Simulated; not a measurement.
## HF: geometry relaxation

HF, computed with RKS PBE0-D4/def2-TZVP.

Figures and captions count atoms from 1; the log counts them from 0 in places.

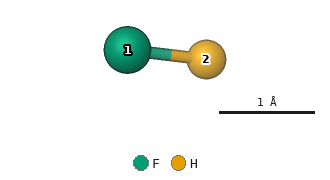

**Figure 1.** The structure as given in the input (ball-and-stick view, seen at a tilt; atoms are numbered from 1 in the order of the input).

### Input
```yaml
crystal:
  periodic: [false, false, false]
  atoms:
    - {symbol: F, position_ang: [2.303232, -1.205793, -1.301337]}
    - {symbol: H, position_ang: [1.977257, -0.561997, -0.713894]}
basis:
  gaussian: {orbitals: def2-TZVP}
hamiltonian: {xc: pbe0, dispersion: d4}
relax: {f_tol: 0.005, max_steps: 200}
```

Machine: 8 threads of Arm Neoverse V1, 23 GiB of memory available, shared host.

Launched with:
```bash
dft run in.yaml --threads 8 --pin off --events-out ev --progress --plain --max-ram 19148MiB
```

### Log
```
Functional definition: PBE0
  name "PBE0"
  cite "Adamo & Barone, J. Chem. Phys. 110, 6158 (1999) doi:10.1063/1.478522"
  cite "Perdew, Burke & Ernzerhof, Phys. Rev. Lett. 77, 3865 (1996) doi:10.1103/PhysRevLett.77.3865"
  parent pbe
  parameter a = 0.25
  parameter kappa = 0.804
  parameter beta = 0.06672455060314922
  exchange = (1 - a)*pbe_x(kappa = kappa, mu = beta*pi^2/3) + a*exact_x
  correlation = pbe_c(beta = beta)
200 factors; their error is unknown
mean field evaluation 1: about -2730.4183 eV, gradient 3.2e1 eV
mean field evaluation 2: about -2729.1244 eV, gradient 4.6e1 eV
mean field evaluation 4: about -2731.7858 eV, gradient 1.3e-1 eV
mean field evaluation 8: about -2731.7985 eV, gradient 1.2e-2 eV
mean field -2731.79846884 eV, -100.3917420505 hartree, gradient 6.9e-6 eV, S^2 0.000000; 0 other end points of the search recorded, 0 dependent functions left out
the calculation of the forces begins
reference -2731.79847744 eV, -100.3917423662 hartree; 5, 5 occupied and 32, 32 virtual orbitals, 200 factors
relax step   1: F+E_penalty+E_count = -2731.79998556 eV  Δ(F+E_penalty+E_count) = +0.000e0 eV  max|allowed force component| = 4.224e-1 eV/Å  Δτ_max = 0.0000 Å  (21 SCF iters, accepted)
these checks for a lower state are left out or cut short: starts, cluster_reference, orbital_swaps, neighbouring_geometries, increment
200 factors; their error is unknown
mean field evaluation 16: about -2731.7889 eV, gradient 7.7e-4 eV
mean field -2731.80155947 eV, -100.3918556291 hartree, gradient 2.5e-5 eV, S^2 0.000000; 0 other end points of the search recorded, 0 dependent functions left out
the calculation of the forces begins
reference -2731.80156794 eV, -100.3918559403 hartree; 5, 5 occupied and 32, 32 virtual orbitals, 200 factors
relax step   2: F+E_penalty+E_count = -2731.80307347 eV  Δ(F+E_penalty+E_count) = -3.088e-3 eV  max|allowed force component| = 8.967e-2 eV/Å  Δτ_max = 0.0041 Å  (25 SCF iters, accepted)
these checks for a lower state are left out or cut short: starts, cluster_reference, orbital_swaps, neighbouring_geometries, increment
200 factors; their error is unknown
mean field -2731.80169988 eV, -100.3918607890 hartree, gradient 2.5e-5 eV, S^2 0.000000; 0 other end points of the search recorded, 0 dependent functions left out
the calculation of the forces begins
reference -2731.80170832 eV, -100.3918610990 hartree; 5, 5 occupied and 32, 32 virtual orbitals, 200 factors
relax step   3: F+E_penalty+E_count = -2731.80321316 eV  Δ(F+E_penalty+E_count) = -1.397e-4 eV  max|allowed force component| = 2.464e-3 eV/Å  Δτ_max = 0.0011 Å  (25 SCF iters, accepted)
200 factors; their error is unknown
mean field evaluation 32: about -2731.7890 eV, gradient 2.0e-5 eV
```

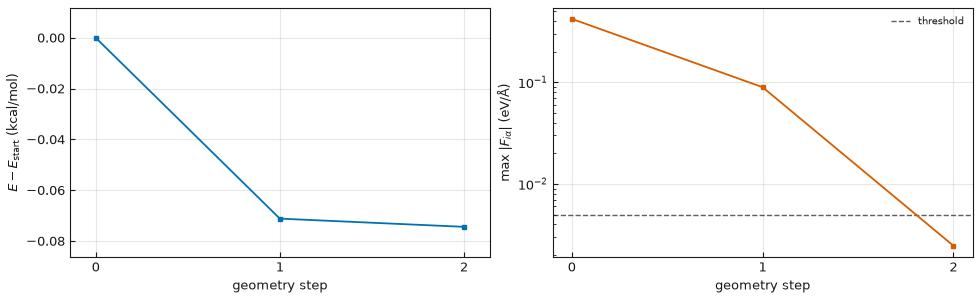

**Figure 2.** Progress of the relaxation, step by step (the first geometry is step 0 here and step 1 in the log). After 2 geometry steps the energy has fallen by 0.07 kcal/mol. Largest force component: 0.42 eV/Å at the start, 0.0025 eV/Å at the end. The largest moves after the best rigid fit, 0.005 Å, are those of F1 and H2. By element the largest moves are F 0.005 Å, H 0.005 Å. Among the contacts that change: F1–H2 0.930 → 0.920 Å. (Atoms are counted from 1 in the order of the input.)

```
mean field -2731.80169988 eV, -100.3918607890 hartree, gradient 2.5e-5 eV, S^2 0.000000; 1 other end points of the search recorded, 0 dependent functions left out
the calculation of the forces begins
reference -2731.80170832 eV, -100.3918610990 hartree; 5, 5 occupied and 32, 32 virtual orbitals, 200 factors
Total energy: -2731.80322159 eV, -100.3919167108 hartree
Atom 0 at     2.301393    -1.202160    -1.298022 Å, force     0.001247    -0.002464    -0.002248 eV/Å
Atom 1 at     1.979096    -0.565630    -0.717209 Å, force    -0.001247     0.002464     0.002248 eV/Å
Dipole moment:    -0.140412     0.277311     0.253037 e Å
```

### Trajectory as extended XYZ (Å, eV, eV/Å), 3 frames, from step=1 to step=3
```
2
Properties=species:S:1:pos:R:3:forces:R:3 step=1 energy=-2731.79999
F     2.3032   -1.2058   -1.3013   -0.2139   0.4224   0.3854
H     1.9773   -0.5620   -0.7139    0.2139  -0.4224  -0.3854
2
Properties=species:S:1:pos:R:3:forces:R:3 step=2 energy=-2731.80307
F     2.3018   -1.2029   -1.2987   -0.0454   0.0897   0.0818
H     1.9787   -0.5649   -0.7165    0.0454  -0.0897  -0.0818
2
Properties=species:S:1:pos:R:3:forces:R:3 step=3 energy=-2731.80321
F     2.3014   -1.2022   -1.2980    0.0012  -0.0025  -0.0022
H     1.9791   -0.5656   -0.7172   -0.0012   0.0025   0.0022
```

### Key numbers

```json
{"quantity": "outcome", "value": "converged"}
{"quantity": "total energy", "value": "−2731.8032 eV"}
{"quantity": "mean-field energy", "value": "−2731.8017 eV"}
{"quantity": "dispersion energy", "value": "−0.0015 eV"}
{"quantity": "SCF solution under orbital rotations", "value": "stable"}
{"quantity": "largest force (length of the vector) at the end", "value": "0.004 eV/Å"}
{"quantity": "dipole moment", "value": "1.93 D"}
{"quantity": "peak memory", "value": "0.55 GiB"}
```

Run time: the PBE0-D4/def2-TZVP relaxation behind this (2 atoms in its input) took 0.35 s of wall time on 8 threads of Arm Neoverse V1. The machine was shared, so the time is rough. The program was a development build.
